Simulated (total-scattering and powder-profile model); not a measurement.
# Thermal motion in the pair distribution function of KClO₃

KClO₃, trigonal, space group R3m (No. 160), a = 5.824 Å and c = 9.105 Å (computed by DFT). G(r) was computed for X-rays from the same positions with three strengths of thermal motion, and cut at Q = 20 Å⁻¹.

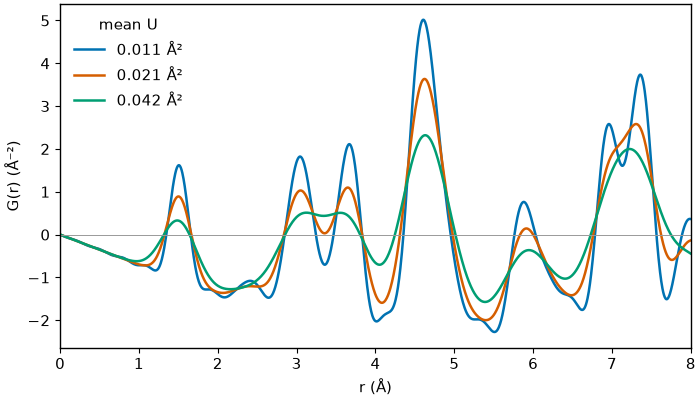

The highest peak shown, at 4.61 Å, sinks from 5.0 to 2.3 Å⁻² as the mean square displacement of the atoms (along one direction) goes from 0.011 to 0.042 Å². A pair's distance spreads by the displacements of both atoms, so its peak has the variance Uᵢ + Uⱼ; the number of pairs, and with it the area, stays. The model lets near neighbours move partly together, which keeps the first peaks sharper than the far ones. Whether KClO₃ takes this structure at room conditions isn't tested here.
